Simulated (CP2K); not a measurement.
**AlCl (aluminium monochloride) at HF/STO-3G**

Aim: the energy change on altering one bond length of AlCl (aluminium monochloride) at HF/STO-3G, from 2 runs. 

The results are computed with CP2K 2026.2.

6 further runs of the same task are left out: 3 that didn't finish, 3 set aside as unsound or not needed.

**Experimental background.**

For the free AlCl molecule, ultraviolet absorption in laser-ablated gas cooled by helium puts the A¹Π(v′=0) ← X¹Σ⁺(v=0) Q branch of Al³⁵Cl, a peak of overlapping lines, at 38237.4877 ± 0.0005 cm⁻¹ [1]. Laser-induced fluorescence in a cryogenic buffer-gas beam used the same Q transitions, at a nominal wavelength of 261.5 nm [2]. A Dunham fit to the absorption data, which cover only the 0–0 and 1–1 bands, gives a minimum-to-minimum energy Tₑ of 38253.22 ± 0.02 cm⁻¹ [1]. The Q-branch peak lies about 16 cm⁻¹ below this, chiefly because the zero-point energy is smaller in the A state.

For the A state, the fit gives harmonic frequencies ωₑ of 452.54 ± 0.05 cm⁻¹ (Al³⁵Cl) and 447.19 ± 0.05 cm⁻¹ (Al³⁷Cl) [1]; anharmonicity puts the fundamentals about 11 cm⁻¹ lower. The rotational constants Bₑ are 0.24535 ± 0.00002 and 0.23958 ± 0.00002 cm⁻¹, respectively [1]. The equilibrium bond length is reported as 2.1220 Å [1], but Bₑ implies a bond about 0.002 Å longer, so the third decimal is doubtful.

For the a³Π₁ state, two experimental Tₑ values quoted from earlier work are 24593.84 and 24855.46 cm⁻¹ [1]. Their difference is close to the zero-point energy of the triplet state, so the higher value may refer to its v=0 level, counted from the ground-state minimum, rather than to its own minimum. The same two experiments give a³Π₁–a³Π₀ splittings of 65.84 and 62.36 cm⁻¹, and a³Π₂–a³Π₁ splittings of 64.16 and 64.29 cm⁻¹ [1]; the spread is thus much larger for the lower interval.

Sources

[1] "Spectroscopy on the $A^1\Pi \leftarrow X^1\Sigma^+$ Transition of Buffer-Gas Cooled AlCl" (2021, arXiv:2105.01211)
[2] "Low Duty Cycle Pulsed UV Technique for Spectroscopy of Aluminum Monochloride" (2024, arXiv:2406.03483)

This is context; the session makes no direct comparison.

**1. The molecule**

AlCl has 2 atoms, charge 0, and is taken as a singlet. SMILES: `[Al][Cl]`. The bond length is the measured one.

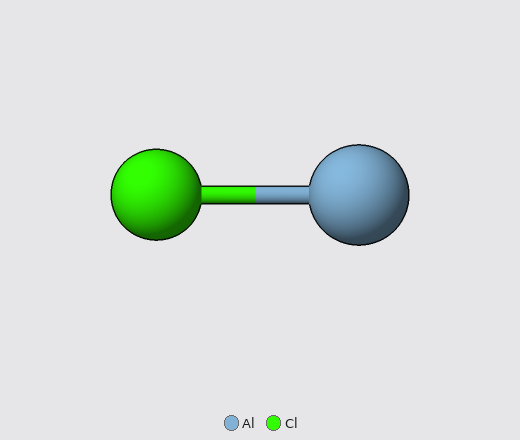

The structure, seen from a chosen angle (aluminium light blue, chlorine green).

**2. The energy at HF/STO-3G**

calc.inp reads:

```
&GLOBAL
  PROJECT_NAME calc
  RUN_TYPE ENERGY
  PRINT_LEVEL MEDIUM
&END

&FORCE_EVAL
  METHOD QS
  &DFT
    BASIS_SET_FILE_NAME ./sto_3g.basis
    POTENTIAL_FILE_NAME POTENTIAL
    ! Quickstep
    &QS
      METHOD GAPW
      EPS_DEFAULT 1.0E-10
    &END
    &MGRID
      CUTOFF 280
      REL_CUTOFF 50
      NGRIDS 4
    &END
    &POISSON
      PERIODIC NONE
      POISSON_SOLVER MULTIPOLE
    &END
    &SCF
      SCF_GUESS ATOMIC
      EPS_SCF 1.0E-07
      MAX_SCF 150
      ADDED_MOS 3
      &DIAGONALIZATION
        ALGORITHM STANDARD
      &END
      &MIXING
        METHOD DIRECT_P_MIXING
        ALPHA 0.4
      &END
    &END
    &XC
      &XC_FUNCTIONAL NONE
      &END
      &HF
        FRACTION 1
        &SCREENING
          EPS_SCHWARZ 1.0E-10
        &END
        &MEMORY
          MAX_MEMORY 1050
        &END
      &END
    &END
    ! extra output
    &PRINT
      &MOMENTS
        PERIODIC F
        REFERENCE COM
        MAX_MOMENT 1
      &END
      &MO ON
        ENERGIES T
        OCCUPATION_NUMBERS T
        NDIGITS 6
        &EACH
          QS_SCF 0
        &END
        ADD_LAST NUMERIC
      &END
      &LOWDIN ON
      &END
      &HIRSHFELD OFF
      &END
      &MO_MOLDEN ON
        NDIGITS 8
      &END
    &END
  &END
  &SUBSYS
    ! box in angstrom
    &CELL
      ABC 7 7 9.1
      PERIODIC NONE
    &END
    &COORD
      Al     3.500000     3.500000     3.484944
      Cl     3.500000     3.500000     5.615056
    &END
    &KIND Al
      BASIS_SET STO-3G
      POTENTIAL ALL
      LEBEDEV_GRID 194
      RADIAL_GRID 100
    &END
    &KIND Cl
      BASIS_SET STO-3G
      POTENTIAL ALL
      LEBEDEV_GRID 194
      RADIAL_GRID 100
    &END
  &END
&END
```

Command:

```bash
$ OMP_NUM_THREADS=1 cp2k.psmp calc.inp > calc.out
```

The program printed, shortened:

```text
CP2K| version string:                                       CP2K version 2026.2
[...]
 GLOBAL| Method name                                                        CP2K
[...]
 GLOBAL| Run type                                                         ENERGY
[...]
 DFT| Spin restricted Kohn-Sham (RKS) calculation                            RKS
 DFT| Multiplicity                                                             1
[...]
 DFT| Charge                                                                   0
[...]
 QS| Method:                                                                GAPW
[...]
 QS| Density cutoff [a.u.]:                                                140.0
[...]
 QS| Relative density cutoff [a.u.]:                                        25.0
[...]
                             - Atoms:                                          2
[...]
                             - Spherical basis functions:                     18
[...]
 Number of electrons:                                                         30
[...]
     1 P_Mix/Diag. 0.40E+00    0.5     0.37871842      -693.2534850268 -6.93E+02
[...]
    14 DIIS/Diag.  0.31E-07    0.1     0.00000002      -693.6561046348 -5.68E-13
  *** SCF run converged in    14 steps ***
[...]
  Overlap energy of the core charge distribution:               0.00000000207832
  Self energy of the core charge distribution:               -304.78469264067684
  Core Hamiltonian energy:                                   -388.36262210008266
  Hartree energy:                                              44.14618507209491
  Exchange-correlation energy:                                  0.00000000000000
  Hartree-Fock Exchange energy:                               -45.97771256060645
[...]
                     Mulliken Population Analysis
 #  Atom  Element  Kind  Atomic population                           Net charge
       1     Al       1         12.397780                              0.602220
       2     Cl       2         17.602220                             -0.602220
 # Total charge                             30.000000                  0.000000
[...]
  Dipole moment [Debye]
    X=  0.4375781E-10 Y=  0.4372431E-10 Z= -0.4300870E+01  Total=      4.3008695
 ENERGY| Total FORCE_EVAL ( QS ) energy [hartree]           -693.656104634795383
[...]
```

Run time: 3.6 s. Hardware: 1 thread of Intel Xeon Platinum 8375C at 2.90GHz (Ice Lake), shared host; peak memory 0.35 GiB.

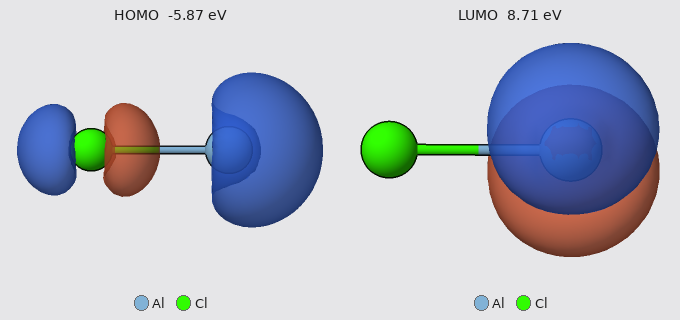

Frontier orbitals of this run, surfaces at ±0.2 Å^-3/2.

**3. The distorted shape**

qs.inp reads:

```
&GLOBAL
 PROJECT qs
 RUN_TYPE ENERGY
 PRINT_LEVEL MEDIUM
&END GLOBAL

&FORCE_EVAL
 METHOD QS
 &DFT
  BASIS_SET_FILE_NAME ./sto_3g.basis
  POTENTIAL_FILE_NAME POTENTIAL
  CHARGE 0
  MULTIPLICITY 1
  &QS
   METHOD GAPW
   EPS_DEFAULT 1.0E-10
  &END QS
  &MGRID
   CUTOFF 280
   REL_CUTOFF 50
   NGRIDS 4
  &END MGRID
  &POISSON
   PERIODIC NONE
   POISSON_SOLVER MULTIPOLE
  &END POISSON
  &SCF
   SCF_GUESS ATOMIC
   EPS_SCF 1.0E-07
   MAX_SCF 80
   ADDED_MOS 5
   &DIAGONALIZATION
    ALGORITHM STANDARD
   &END DIAGONALIZATION
   &MIXING
    METHOD DIRECT_P_MIXING
    ALPHA 0.4
   &END MIXING
  &END SCF
  &XC
   &XC_FUNCTIONAL NONE
   &END XC_FUNCTIONAL
   &HF
    FRACTION 1
    &SCREENING
     EPS_SCHWARZ 1.0E-10
     SCREEN_ON_INITIAL_P F
    &END SCREENING
    &INTERACTION_POTENTIAL
     POTENTIAL_TYPE COULOMB
    &END INTERACTION_POTENTIAL
    &MEMORY
     MAX_MEMORY 1050
    &END MEMORY
   &END HF
  &END XC
  &PRINT
   &MOMENTS
    PERIODIC F
    REFERENCE COM
    MAX_MOMENT 1
   &END MOMENTS
   &MO ON
    ENERGIES T
    OCCUPATION_NUMBERS T
    NDIGITS 6
    &EACH
     QS_SCF 0
    &END EACH
    ADD_LAST NUMERIC
   &END MO
   &LOWDIN ON
   &END LOWDIN
   &HIRSHFELD OFF
   &END HIRSHFELD
  &END PRINT
 &END DFT
 &SUBSYS
  &CELL
   ABC [angstrom] 7 7 10.2
   PERIODIC NONE
  &END CELL
  &COORD
   UNIT bohr
   Al     0.0000000     0.0000000    -2.0127227
   Cl     0.0000000     0.0000000     4.0253302
  &END COORD
  &TOPOLOGY
   &CENTER_COORDINATES
   &END CENTER_COORDINATES
  &END TOPOLOGY
  &KIND Al
   BASIS_SET STO-3G
   POTENTIAL ALL
   LEBEDEV_GRID 194
   RADIAL_GRID 100
  &END KIND
  &KIND Cl
   BASIS_SET STO-3G
   POTENTIAL ALL
   LEBEDEV_GRID 194
   RADIAL_GRID 100
  &END KIND
 &END SUBSYS
&END FORCE_EVAL
```

Command:

```bash
$ OMP_NUM_THREADS=1 cp2k.psmp -i qs.inp > qs.out 2>&1
```

The program printed, shortened:

```text
CP2K| version string:                                       CP2K version 2026.2
[...]
 GLOBAL| Method name                                                        CP2K
[...]
 GLOBAL| Run type                                                         ENERGY
[...]
 DFT| Spin restricted Kohn-Sham (RKS) calculation                            RKS
 DFT| Multiplicity                                                             1
[...]
 DFT| Charge                                                                   0
[...]
 QS| Method:                                                                GAPW
[...]
 QS| Density cutoff [a.u.]:                                                140.0
[...]
 QS| Relative density cutoff [a.u.]:                                        25.0
[...]
                             - Atoms:                                          2
[...]
                             - Spherical basis functions:                     18
[...]
 Number of electrons:                                                         30
[...]
     1 P_Mix/Diag. 0.40E+00    0.5     0.37182698      -693.0157630455 -6.93E+02
[...]
    16 DIIS/Diag.  0.55E-07    0.1     0.00000003      -693.5517608336  7.96E-13
  *** SCF run converged in    16 steps ***
[...]
  Overlap energy of the core charge distribution:               0.00000000000000
  Self energy of the core charge distribution:               -304.78469264067684
  Core Hamiltonian energy:                                   -388.28127021095463
  Hartree energy:                                              44.10118359505529
  Exchange-correlation energy:                                  0.00000000000000
  Hartree-Fock Exchange energy:                               -46.00671090762568
[...]
                     Mulliken Population Analysis
 #  Atom  Element  Kind  Atomic population                           Net charge
       1     Al       1         12.140173                              0.859827
       2     Cl       2         17.859827                             -0.859827
 # Total charge                             30.000000                  0.000000
[...]
  Dipole moment [Debye]
    X=  0.8753570E-10 Y=  0.8754776E-10 Z= -0.1248765E+02  Total=     12.4876523
 ENERGY| Total FORCE_EVAL ( QS ) energy [hartree]           -693.551760833632784
[...]
```

Wall time 4.2 s (1 thread of Intel Xeon Platinum 8375C at 2.90GHz (Ice Lake), shared host); peak memory 0.37 GiB.

**4. Summary of results**

Level: HF/STO-3G.

| quantity | value |
| --- | --- |
| first shape: total energy | -693.65610 Eh |
| first shape: dipole moment | 4.30 D |
| first shape: HOMO energy | -5.87 eV |
| first shape: LUMO energy | 8.71 eV |
| first shape: HOMO–LUMO gap | 14.58 eV |
| distorted shape: total energy | -693.55176 Eh |
| distorted shape: dipole moment | 12.49 D |
| distorted shape: HOMO energy | -4.14 eV |
| distorted shape: LUMO energy | 5.83 eV |
| distorted shape: HOMO–LUMO gap | 9.97 eV |
| energy change with the Al1–Cl2 bond stretched from 2.130 to 3.195 Å | 2.839 eV |

**Reading.** With the Al1–Cl2 bond stretched from 2.130 to 3.195 Å the energy rises by 2.84 eV (274 kJ/mol). The first shape isn't relaxed at this level, so the change isn't measured from a minimum. The minimal basis adds a large error of its own.
